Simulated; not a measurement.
**What GeP (F-43m) distorts into**

Wanted: the energy along a soft mode of GeP (F-43m) and the structure at the end.

Method: DFT PBEsol, scalar-relativistic, plane waves, PAW; PAW set soft_1.

**1. The structure**

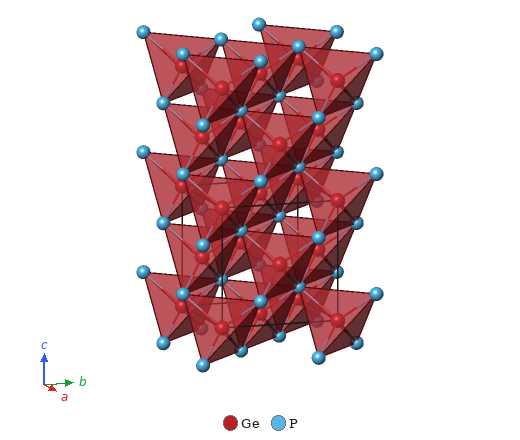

The starting structure, seen slightly off an axis (germanium red, phosphorus blue). 1×1×2 cells are drawn. This picture shows the conventional cell, with its axes. Some periodic images of atoms are drawn too.

**2. Phonons on a q mesh**

The cell comes from relaxations at this level that are not shown. Stability and thermal properties need the whole zone. Linear response on a 4×4×4 q mesh gives force constants as far as a supercell of that size would.

input.yaml reads:

```yaml
crystal:
  lattice:
    - [0.0, 2.8042819931, 2.8042819931]
    - [2.8042819931, 0.0, 2.8042819931]
    - [2.8042819931, 2.8042819931, 0.0]
  atoms:
    - { symbol: Ge, position: [0.0, 0.0, 0.0] }
    - { symbol: P, position: [0.75, 0.75, 0.75] }
kpoints:
  mp_grid: { grid: [12, 12, 12] }
hamiltonian:
  xc: pbesol
  pseudopotentials: { kind: paw, paw: { folder: soft_1 }, xc_functional: pbe }
scf:
  occupations: { method: methfessel_paxton, width: 0.2 }
output:
  eigenvalues: true
phonons:
  method: dfpt
  qmesh: [4, 4, 4]
  temperatures: { t_max: 1000, t_step: 50 }
  qpath:
    path:
      - [[0.0, 0.0, 0.0], [-0.5, -0.5, 0.0], [-0.375, -0.375, 0.25]]
      - [[-0.375, 0.0, 0.375], [0.0, 0.0, 0.0], [0.0, 0.0, 0.5], [-0.5, -0.25, 0.25], [-0.5, -0.5, 0.0]]
    npoints: 10
```

The run is started by

```console
$ dft run input.yaml --threads 4 --pin off --max-ram 10240MiB --backend cpu --events-out ev --progress --plain --runs-dir out
```

Numbers of over 12 decimals in the logs are rounded to 6 here.

Log:

```text
Engine: dft, aarch64-unknown-linux-gnu
Pseudopotentials: kind: paw
Pseudopotential: Ge, paw, valence charge 14, recommended cutoff 420 eV (normal), soft_1/Ge.paw
Pseudopotential: P, paw, valence charge 5, recommended cutoff 420 eV (normal), soft_1/P.paw
Functional definition: PBEsol
  exchange = pbesol_x
  correlation = pbesol_c
Crystal: 2 atoms, lattice volume = 44.106 Å³
Basis set: ecut = 420 eV, 869 PW (Γ), exchange–correlation on 54×54×54 points (8 copies of the dense FFT grid, shifted against one another)
Bands: 14, of which v1, the nominal top of the filled ones, is band 10 counted from 1 (9 counted from 0)
Symmetry: 24 space group operations
k-points: 72 of 1728 (time reversal used)
Non-local potential: Ge, projectors of the file, l = 0: 2, l = 1: 2, l = 2: 3, l = 3: 1
Non-local potential: P, projectors of the file, l = 0: 2, l = 1: 2, l = 2: 1
PAW form: soft (Blöchl's): semilocal exchange-correlation on the pseudo side does not see the compensation charge
PAW frozen core: Ge, regenerated for the run's functional, and the local potential with it (the file was generated under x = pbe(κ = 0.804, μ = 0.219515), c = pbe(β = 0.066725))
PAW frozen core: P, regenerated for the run's functional, and the local potential with it (the file was generated under x = pbe(κ = 0.804, μ = 0.219515), c = pbe(β = 0.066725))
PAW one-centre angular grid: Ge, 590 points (default); XC on 64 Gauss nodes
PAW one-centre angular grid: P, 110 points (default); XC on 64 Gauss nodes
Initial density: superposition of atomic densities (chi_scale 0.1, normalization cell, long waves kept (reshape's long-wave potential 0.00 eV rms))
Initial wavefunctions: pseudopotential atomic-orbital guess
Functional: x = pbesol(κ = 0.804, μ = 0.123457), c = pbesol(β = 0.046)
SCF iter   1: F=—  HF=-4993.091384 eV  |F-HF|=—  |Δ(HF+E_count)|=         —  Δρ=2.97e-2  dr2=3.62e-1  ethr=3.10e-3  ⟨swp⟩=6.0  Hψ=6500  notcnv=0
preconditioner: auto → Kerker (q_TF=auto, 2.371 Å⁻¹)  [metal: Δε(μ)=0.008 eV  Ē_g=10.324 eV  σ=0.200 eV  W_gap=0.04  n_scr=14 (ndim 8)  ℏωp=16.8 eV  f_vac=0.000  D(μ)=2.10/eV (n_scr^D=14)]
SCF iter   2: F=—  HF=-4993.033750 eV  |F-HF|=—  |Δ(HF+E_count)|=   5.76e-2  S|Δr|=    0.00e0  Δρ=1.84e-2  dr2=1.42e-1  ethr=1.90e-3  ⟨swp⟩=1.0  Hψ=1585  notcnv=0
SCF iter   3: F=—  HF=-4992.996428 eV  |F-HF|=—  |Δ(HF+E_count)|=   3.73e-2  S|Δr|=    0.00e0  Δρ=2.30e-3  dr2=4.55e-3  ethr=7.47e-4  ⟨swp⟩=1.5  Hψ=1138  notcnv=0
SCF iter   4: F=—  HF=-4992.996466 eV  |F-HF|=—  |Δ(HF+E_count)|=   3.89e-5  S|Δr|=    0.00e0  Δρ=1.23e-3  dr2=9.41e-4  ethr=2.39e-5  ⟨swp⟩=2.0  Hψ=1610  notcnv=0
SCF iter   5: F=—  HF=-4992.996687 eV  |F-HF|=—  |Δ(HF+E_count)|=   2.20e-4  S|Δr|=    0.00e0  Δρ=6.01e-4  dr2=1.29e-4  ethr=4.95e-6  ⟨swp⟩=2.0  Hψ=1703  notcnv=0
SCF iter   6: F=—  HF=-4992.996612 eV  |F-HF|=—  |Δ(HF+E_count)|=   7.53e-5  S|Δr|=    0.00e0  Δρ=1.16e-4  dr2=3.08e-6  ethr=6.79e-7  ⟨swp⟩=2.0  Hψ=1706  notcnv=0
SCF iter   7: F=—  HF=-4992.996619 eV  |F-HF|=—  |Δ(HF+E_count)|=   7.85e-6  S|Δr|=    0.00e0  Δρ=2.55e-5  dr2=2.43e-7  ethr=1.62e-8  ⟨swp⟩=2.7  Hψ=1820  notcnv=0
SCF iter   8: F=—  HF=-4992.996618 eV  |F-HF|=—  |Δ(HF+E_count)|=   1.78e-6  S|Δr|=    0.00e0  Δρ=5.52e-6  dr2=1.89e-8  ethr=1.28e-9  ⟨swp⟩=2.3  Hψ=1377  notcnv=0
SCF iter   9: F=—  HF=-4992.996618 eV  |F-HF|=—  |Δ(HF+E_count)|=   7.43e-9  S|Δr|=    0.00e0  Δρ=1.77e-6  dr2=2.43e-9  ethr=9.95e-11  ⟨swp⟩=2.3  Hψ=1258  notcnv=0
SCF iter  10: F=—  HF=-4992.996618 eV  |F-HF|=—  |Δ(HF+E_count)|=   1.13e-9  S|Δr|=    0.00e0  Δρ=4.07e-7  dr2=4.36e-11  ethr=1.28e-11  ⟨swp⟩=2.8  Hψ=1685  notcnv=0
SCF iter  11: F=-4992.996618 eV  HF=-4992.996618 eV  |F-HF|=9.09e-13  |Δ(HF+E_count)|=  4.09e-11  S|Δr|=    0.00e0  Δρ=6.80e-8  dr2=1.51e-12  ethr=1.00e-12  ⟨swp⟩=7.3  Hψ=5139  notcnv=0
SCF 1 converged in 11 iterations: F = -4992.996618 eV  dr2 = 1.51e-12
  greatest PAW one-centre occupation: 0.998 electrons in one spin orbital (limit 2), on the Ge atom at site 0 (counted from 0), in its partial waves of l = 2
phonons: the bands overlap, so this run is a metal and interpolates without the dipole-dipole term. If the crystal is really an insulator or semiconductor, its LO-TO splitting is missing
NSCF: frozen V_eff on 72 k-points
NSCF: frozen V_eff on 163 k-points
DFPT response loops at q = (0, 0, 0) (fractional): preconditioner auto → Kerker (q_TF=auto, 2.371 Å⁻¹) (partly filled bands, converged f_vac=0.000); β = 1.00, the filter's whole step (`scf.mixing.beta` (0.50) is not read by the response loops under this deck's `scf.mixing.preconditioner`; to damp them name `kerker` or `kerker_dos`, under which they read `scf.mixing.beta`, and type it under 1.00, their step now; both keys bind the ground state too); Broyden in place of MSR1
NSCF: frozen V_eff on 1872 k-points
DFPT response loops at q = (0, 0, 0.25) (fractional): mixed as the last ones told, above
NSCF: frozen V_eff on 952 k-points
DFPT response loops at q = (0, 0, -0.5) (fractional): mixed as the last ones told, above
NSCF: frozen V_eff on 1020 k-points
DFPT response loops at q = (0, 0.25, 0.25) (fractional): mixed as the last ones told, above
NSCF: frozen V_eff on 3456 k-points
DFPT response loops at q = (0, 0.25, -0.5) (fractional): mixed as the last ones told, above
NSCF: frozen V_eff on 1872 k-points
DFPT response loops at q = (0, 0.25, -0.25) (fractional): mixed as the last ones told, above
NSCF: frozen V_eff on 560 k-points
DFPT response loops at q = (0, -0.5, -0.5) (fractional): mixed as the last ones told, above
NSCF: frozen V_eff on 1020 k-points
DFPT response loops at q = (0.25, -0.5, -0.25) (fractional): mixed as the last ones told, above
SCF converged after 11 iterations
Stability not checked: this state was not tested for a lower state beside it, because cold or Methfessel-Paxton smearing, or corrected tetrahedra, fill the levels in a way that the test cannot read (fill_not_monotonic; see scf.lower_state_search)
Free energy (F): -4992.996618 eV
Harris-Foulkes:  -4992.996618 eV  (|F-HF|=9.09e-13)
Internal energy: -4992.991858 eV  (E = F + TS)
E sigma→0 (E₀):  -4992.995428 eV
Entropy (-TS):   -0.004760 eV (-2.380 meV/atom)
Fermi energy:    7.821705 eV
--- Per-component energies (eV) ---
  E_band       = -163.526014
  E_kinetic    = 159.643917
  E_local      = -2453.471198  (includes V_loc(G=0)·N_el)
  E_nonlocal   = 250.565494
  E_hartree    = 1150.272532
  E_xc         = -142.659066
  E_vxc        = -125.334244  (∫ρ·V_xc dr)
  E_paw        = -2513.448531  (= ΣΔE_a)
  E_vpaw       = -295.475067  (= ΣTr[D̂ρ^β])
  E_aug_tail   = 0.000018  (compensation charges beyond the density's cutoff)
  E_ewald      = -1444.859058
  E_core_change = 0.964034  (= ΣΔE_core)
  E_smearing   = -0.004760  (= −TS)
  E_closure    = -0.000000  (closes the sum)
  Σ components = -4992.996618   (vs F -4992.996618, Δ=0.00e0)
--- Band table (eV; the first three rows and the last of 72) ---
  k-point 0: bands = [... 6 lower, 5.5142, 5.6647, 5.6647, 5.6647, 8.9333, 8.9333, 8.9333, 13.4870]
  k-point 1: bands = [... 6 lower, 4.2168, 5.5546, 5.5546, 6.5944, 9.0986, 9.0986, 9.1328, 13.8834]
  k-point 2: bands = [... 6 lower, 2.7740, 5.2992, 5.2992, 6.8644, 9.4767, 9.4767, 9.9532, 14.6314]
  k-point 71: bands = [... 6 lower, -1.8672, 2.4992, 2.5726, 9.7185, 10.4784, 10.8126, 11.4457, 16.0856]
--- Phonons (Γ-DFPT): 2 representative perturbations + reference (Σ response iterations 6) ---
  ASR residual: 1.183e-5 → 0.000e0 eV/Å²; symmetrization residual: 1.849e-6 eV/Å²
  ASR residual per site (eV/Å²): 1.18e-5 4.63e-6
  Γ frequencies (cm⁻¹): 0.00 0.00 0.00 245.91 245.91 245.91
--- Phonons (arbitrary-q DFPT): 8 irreducible q on the 4×4×4 mesh ---
  q = [0.0000, 0.0000, 0.0000] (star 1, of the zone-centre solve; hermiticity 7.66e-7, symmetrization 4.27e-12): -0.00 -0.00 0.00 245.91 245.91 245.91
  q = [0.0000, 0.0000, 0.2500] (star 8, 2 solved perturbations on 936 of 1728 k-point pairs; hermiticity 5.50e-7, symmetrization 1.56e-12): -115.50 -39.85 -39.85 202.64 259.12 259.12
  q = [0.0000, 0.0000, -0.5000] (star 4, 2 solved perturbations on 476 of 1728 k-point pairs; hermiticity 7.47e-7, symmetrization 1.30e-12): -21.48 -21.48 122.21 128.05 262.01 262.01
  q = [0.0000, 0.2500, 0.2500] (star 6, 4 solved perturbations in 1608 linear systems a pass and spin channel, the states on 510 of 1728 k-point pairs; hermiticity 4.95e-7, symmetrization 1.29e-12): -87.64 -62.88 -62.88 149.76 261.39 261.39
  q = [0.0000, 0.2500, -0.5000] (star 24, 4 solved perturbations in 5328 linear systems a pass and spin channel, the states on 1728 of 1728 k-point pairs; hermiticity 7.49e-7, symmetrization 5.48e-13): -100.30 -55.64 79.51 141.70 190.02 234.11
  q = [0.0000, 0.2500, -0.2500] (star 12, 4 solved perturbations in 2892 linear systems a pass and spin channel, the states on 936 of 1728 k-point pairs; hermiticity 7.40e-7, symmetrization 8.02e-13): -121.13 -66.96 -45.89 162.10 186.26 251.13
  q = [0.0000, -0.5000, -0.5000] (star 3, 4 solved perturbations in 886 linear systems a pass and spin channel, the states on 280 of 1728 k-point pairs; hermiticity 1.49e-6, symmetrization 1.38e-12): 46.72 46.72 132.30 159.33 232.49 232.49
  q = [0.2500, -0.5000, -0.2500] (star 6, 4 solved perturbations in 1544 linear systems a pass and spin channel, the states on 510 of 1728 k-point pairs; hermiticity 1.04e-6, symmetrization 1.34e-12): -120.20 -83.36 69.04 146.26 163.00 187.60
  sum rule: each row above includes the acoustic sum rule's correction from the zone centre's row sums; it moved no ω² by more than (0.21 cm⁻¹)²
  mesh force constants: q→R imaginary residual 6.76e-18; ASR residual 1.183e-5 → 0.000e0 eV/Å²; symmetrization residual 3.553e-15 eV/Å²
  interpolated dispersion: 62 rows × 6 modes
  density of states and harmonic sums: on the 20×20×20 q-mesh, interpolated from the force constants of a 4×4×4 supercell (no non-analytic term)
  largest difference from the sums on the solved wave vectors: F 1.43e-2 eV, S 1.51e-5 and C_V 3.29e-6 eV/K
  zero-point energy: 0.040242 eV/cell   skipped modes (ω ≤ 0): 600, of them read as no rigid motion or as one in doubt: 597 (2.343e0 modes/cell left out, lowest -121.13 cm⁻¹)   left out of the sums: 3.91e-1 of the cell's modes: C_V's classical limit lies that fraction below 3 k_B per atom; for a crystal, a wire or a layer, F and S can be off by more, and a phonons.interpolated_qmesh denser along its periods is the remedy for the sampling
```

Wall time 3.3 min (4 threads of Arm Neoverse V2, shared host); peak memory 2.5 GiB; 13 min of CPU time.

Numbers from this step:

- volume per atom: 22.05 Å³
- gap on the k-mesh: 0 eV
- sum-rule residual before enforcement: 1.18e-5 eV/Å²
- lowest frequency on the path: -122.7 cm⁻¹
- point group: -43m
- highest frequency on the path or at a solved wavevector: 264.1 cm⁻¹
- highest optical mode at the zone centre (no LO-TO term): 245.9 cm⁻¹
- lowest optical zone-centre mode: 245.9 cm⁻¹
- lowest mode on the q mesh (acoustic modes at Γ apart): -121.1 cm⁻¹

Frequencies (cm⁻¹) solved at each irreducible wavevector; negative means imaginary. Frequencies by wavevector, by row:

| q in reciprocal lattice units | star | mode 1 | mode 2 | mode 3 | mode 4 | mode 5 | mode 6 |
| --- | --- | --- | --- | --- | --- | --- | --- |
| 0 0 0 | 1 | 0 | 0 | 0 | 245.9 | 245.9 | 245.9 |
| 0 0 0.25 | 8 | -115.5 | -39.9 | -39.9 | 202.6 | 259.1 | 259.1 |
| 0 0 -0.5 | 4 | -21.5 | -21.5 | 122.2 | 128.1 | 262 | 262 |
| 0 0.25 0.25 | 6 | -87.6 | -62.9 | -62.9 | 149.8 | 261.4 | 261.4 |
| 0 0.25 -0.5 | 24 | -100.3 | -55.6 | 79.5 | 141.7 | 190 | 234.1 |
| 0 0.25 -0.25 | 12 | -121.1 | -67 | -45.9 | 162.1 | 186.3 | 251.1 |
| 0 -0.5 -0.5 | 3 | 46.7 | 46.7 | 132.3 | 159.3 | 232.5 | 232.5 |
| 0.25 -0.5 -0.25 | 6 | -120.2 | -83.4 | 69 | 146.3 | 163 | 187.6 |

Interpolated from a 4×4×4 q mesh. Phonon branches along the path, in cm⁻¹:

| point | branch 1 | branch 2 | branch 3 | branch 4 | branch 5 | branch 6 |
| --- | --- | --- | --- | --- | --- | --- |
| Γ | 0 | 0 | 0 | 246 | 246 | 246 |
| X | 47 | 47 | 132 | 159 | 232 | 232 |
| U | -70 | -68 | -19 | 145 | 160 | 227 |
| jump to K | -70 | -68 | -19 | 145 | 160 | 227 |
| Γ | 0 | 0 | 0 | 246 | 246 | 246 |
| L | -22 | -22 | 122 | 128 | 262 | 262 |
| W | -120 | -83 | 69 | 146 | 163 | 188 |
| X | 47 | 47 | 132 | 159 | 232 | 232 |

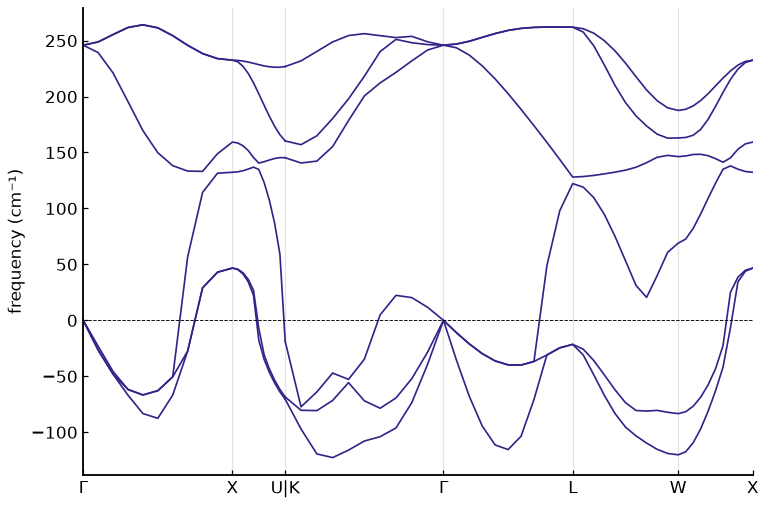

Phonon branches along the path.

Symmetry leaves 8 wavevectors to solve. The lowest mode among them, the acoustic zeros apart, lies at q = (0, 0.25, -0.25) and is imaginary, 121.1i cm⁻¹, so the energy falls along it.

**3. The mode frozen in, largest atomic shift 0 Å**

The mode followed lies at q = (0, 0.25, -0.25) with frequency 121.1i cm⁻¹, the softest among the wavevectors solved. At small amplitude the distorted cell has space group no. 25 by a symmetry search on the positions. The undistorted cell that holds it gives the zero of energy on the same k mesh.

System of this step: GeP. It takes space group F-43m (No. 216, cubic). Conventional cell: a = 5.609 Å, b = 5.609 Å, c = 5.609 Å, α = 90.00°, β = 90.00°, γ = 90.00°. Nearest to Ge lie 4 P at 2.43 Å. P has 4 Ge at 2.43 Å nearest. Farther neighbours are not listed.

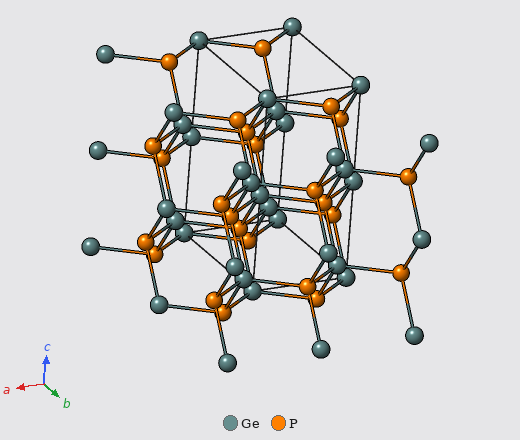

The cell of this step (germanium teal, phosphorus orange). 2×2×1 cells are drawn. Some periodic images of atoms are drawn too.

input.yaml, the sections that differ from step 2:

```yaml
crystal:
  lattice:
    - [0.0, 2.8042819931, 2.8042819931]
    - [-5.6085639862, 0.0, 0.0]
    - [0.0, -5.6085639862, 5.6085639862]
  atoms:
    - { symbol: Ge, position: [0.0, 1.0, 0.0] }
    - { symbol: Ge, position: [0.0, 0.0, 0.5] }
    - { symbol: Ge, position: [0.5, 0.5, 0.25] }
    - { symbol: Ge, position: [0.5, 0.5, 0.75] }
    - { symbol: P, position: [0.5, 0.25, 0.0] }
    - { symbol: P, position: [0.5, 0.25, 0.5] }
    - { symbol: P, position: [0.0, 0.75, 0.25] }
    - { symbol: P, position: [0.0, 0.75, 0.75] }
kpoints:
  mp_grid: { grid: [10, 6, 6] }
output:
  forces: true
  stress: true
  eigenvalues: true
# hamiltonian, scf: as in step 2
# phonons: removed
```

Log:

```text
[...]
Crystal: 8 atoms, lattice volume = 176.423 Å³
Basis set: ecut = 420 eV, 3449 PW (Γ), exchange–correlation on 54×80×108 points (8 copies of the dense FFT grid, shifted against one another)
Bands: 46, of which v1, the nominal top of the filled ones, is band 38 counted from 1 (37 counted from 0)
Symmetry: 16 space group operations
[...]
k-point 0: bands = [... 34 lower, 5.6601, 5.6614, 5.6631, 7.1534, 7.2788, 8.0497, 8.0497, 8.9309, ... 4 higher]
  k-point 1: bands = [... 34 lower, 5.4864, 5.6314, 6.4995, 7.2459, 7.6722, 7.9614, 7.9820, 8.9732, ... 4 higher]
  k-point 2: bands = [... 34 lower, 5.1460, 5.5409, 7.1060, 7.3716, 7.7705, 7.7807, 8.7399, 9.1240, ... 4 higher]
  k-point 95: bands = [... 34 lower, 3.8725, 3.8725, 8.3008, 8.3008, 8.3008, 8.3008, 9.7776, 9.7776, ... 4 higher]
[key lines of the parts left out:]
SCF converged after 8 iterations
Free energy (F): -19972.002565 eV
Fermi energy:    7.825150 eV
P = ⅓ Tr σ = -0.1722 GPa (-1.722 kbar)
```

Elapsed: 19 s, on 4 threads; peak memory 0.79 GiB.

This step gave:

* pressure: -0.1722 GPa
* energy from the undistorted cell: 0 meV/atom

The run ends at a pressure of -0.17 GPa, with forces up to 0.031 eV/Å.

**4. The mode frozen in, largest atomic shift 0.22 Å**

The atoms are moved along the unstable eigenvector, the largest shift by 0.22 Å, with the cell fixed.

input.yaml, the sections that differ from step 3:

```yaml
crystal:
  lattice:
    - [0.0, 2.8042819931, 2.8042819931]
    - [-5.6085639862, 0.0, 0.0]
    - [0.0, -5.6085639862, 5.6085639862]
  atoms:
    - { symbol: Ge, position: [0.0, 1.0, 0.0057778968] }
    - { symbol: Ge, position: [0.0, 0.0, 0.4942221032] }
    - { symbol: Ge, position: [0.5, 0.486273967, 0.25] }
    - { symbol: Ge, position: [0.5, 0.513726033, 0.75] }
    - { symbol: P, position: [0.5, 0.25, -0.0009882972] }
    - { symbol: P, position: [0.5, 0.25, 0.5009882972] }
    - { symbol: P, position: [0.0, 0.710774273, 0.25] }
    - { symbol: P, position: [0.0, 0.789225727, 0.75] }
# kpoints, hamiltonian, scf, output: as in step 3
```

Log:

```text
[...]
Crystal: 8 atoms, lattice volume = 176.423 Å³
Basis set: ecut = 420 eV, 3449 PW (Γ), exchange–correlation on 54×80×108 points (8 copies of the dense FFT grid, shifted against one another)
Bands: 46, of which v1, the nominal top of the filled ones, is band 38 counted from 1 (37 counted from 0)
Symmetry: 4 space group operations
[...]
k-points: 96 of 360 (time reversal used)
[...]
k-point 0: bands = [... 34 lower, 5.6918, 5.7008, 5.7944, 7.0832, 7.1764, 8.0425, 8.2159, 8.8213, ... 4 higher]
  k-point 1: bands = [... 34 lower, 5.5156, 5.7779, 6.5085, 7.1149, 7.5876, 7.9622, 8.1741, 8.8697, ... 4 higher]
  k-point 2: bands = [... 34 lower, 5.0472, 5.7363, 7.1002, 7.1938, 7.7565, 7.9187, 8.7319, 9.0334, ... 4 higher]
  k-point 95: bands = [... 34 lower, 3.9499, 4.0824, 7.9963, 8.1953, 8.2390, 8.6306, 9.6998, 9.7287, ... 4 higher]
[key lines of the parts left out:]
SCF converged after 10 iterations
Free energy (F): -19972.051196 eV
Fermi energy:    7.794810 eV
P = ⅓ Tr σ = 0.1937 GPa (1.937 kbar)
```

It took 22 s on 4 threads; peak memory 0.79 GiB.

Numbers from this step:

```yaml
pressure: 0.1937 GPa
energy_from_the_undistorted_cell: -6.645 meV/atom
```

The energy, extrapolated to zero smearing, is -6.64 meV/atom against the undistorted cell.

The run ends at a pressure of 0.19 GPa, with forces up to 0.37 eV/Å.

**5. Energy along the mode, all amplitudes (two of the runs are shown above)**

An imaginary frequency means negative curvature, so the energy should fall and then rise again as anharmonic terms take over.

This step gave:

```
depth at the lowest point sampled  : 6.645 meV/atom
largest atomic shift at that point : 0.22 Å
```

Table of energy from the parent by largest atomic shift:

| largest atomic shift (Å) | energy from the parent (meV/atom) |
| --- | --- |
| 0.000 | 0 |
| 0.040 | -0.392 |
| 0.080 | -1.50 |
| 0.140 | -3.98 |
| 0.220 | -6.64 |
| 0.320 | -4.43 |
| 0.450 | 12.7 |

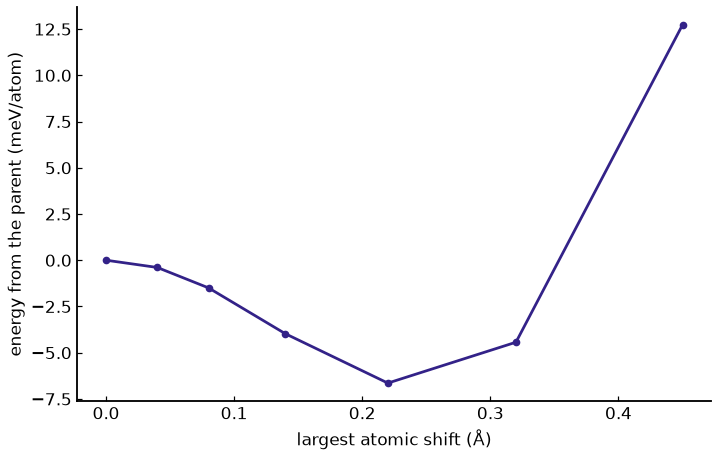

Energy from the parent against largest atomic shift.

Displacement at unit largest shift by atom:

| atom | x (Å) | y (Å) | z (Å) | size |
| --- | --- | --- | --- | --- |
| Ge1 | 0.00 | -0.15 | 0.15 | 0.21 |
| Ge2 | 0.00 | 0.15 | -0.15 | 0.21 |
| Ge3 | 0.35 | 0.00 | 0.00 | 0.35 |
| Ge4 | -0.35 | 0.00 | 0.00 | 0.35 |
| P5 | 0.00 | 0.03 | -0.03 | 0.04 |
| P6 | 0.00 | -0.03 | 0.03 | 0.04 |
| P7 | 1.00 | 0.00 | 0.00 | 1.00 |
| P8 | -1.00 | 0.00 | 0.00 | 1.00 |

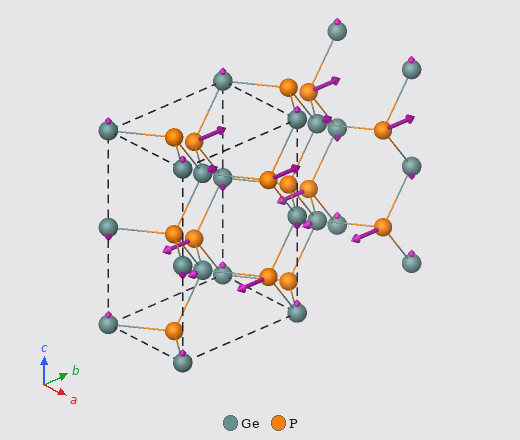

Displacement at unit largest shift as arrows, the longest 1 Å. 1×2×1 cells are drawn. Some periodic images of atoms are drawn too.

The lowest of the steps tried is at 0.22 Å, 6.64 meV/atom below the parent; the bottom of the well need not coincide with a step.

[end of part 1 of 3]

[Logs are printed without paths, hosts, clocks, repeated set-up lines and the standing remarks that a program may print on its own settings, such as how far it seeks lower states.]

[Hosts, paths, dates, database ids (printed as entryN), source tags and the programs' standing remarks are cut or masked in the printed files.]
